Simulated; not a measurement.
# How electrons decay in BAsO₄

BAsO₄ (space group I4̄, No. 82); a = 4.492 Å and c = 6.812 Å. The states were computed for this cell by PBE. Shown are waves along the normal of the (001) plane, without any component across it: on the right those that travel, on the left how fast the others decay. Energies count from the highest filled level.

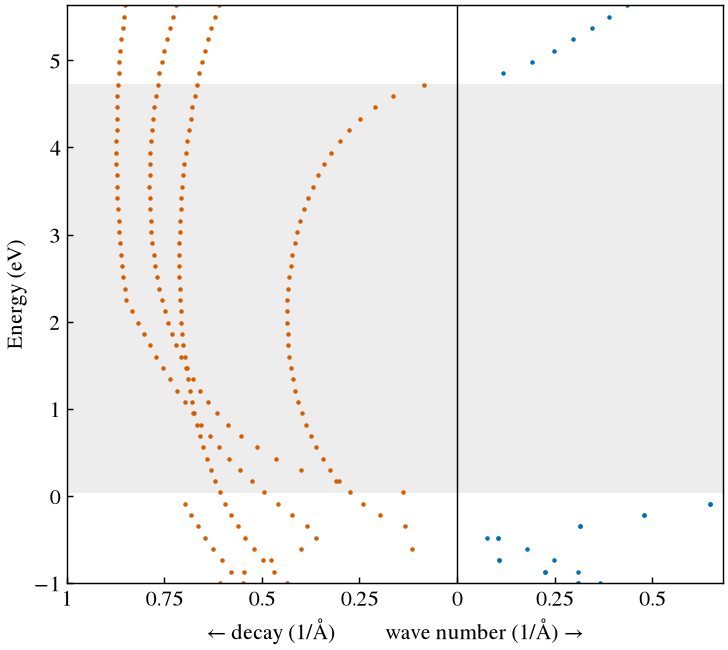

In the shaded range no wave travels along this direction; there every state dies off. The slowest one falls off by a factor e over 2.3 Å where it decays the fastest, 2.1 eV above the lower edge of that range. The chance to tunnel goes with the square of the amplitude: a layer 1.5 nm thick passes of the order of exp(−2 × 0.44 × 15) = 2 × 10⁻⁶ of the waves at that energy. PBE makes the gap too small as a rule, and with it the decay. The run says nothing on whether this crystal structure is the stable one.

Cost of the run (SCF and transmission, PBE, BAsO4, 6 atoms, k-mesh 7×7×7, cutoff 420 eV): 58 s of wall time on 2 threads of Arm Neoverse N1, shared host.
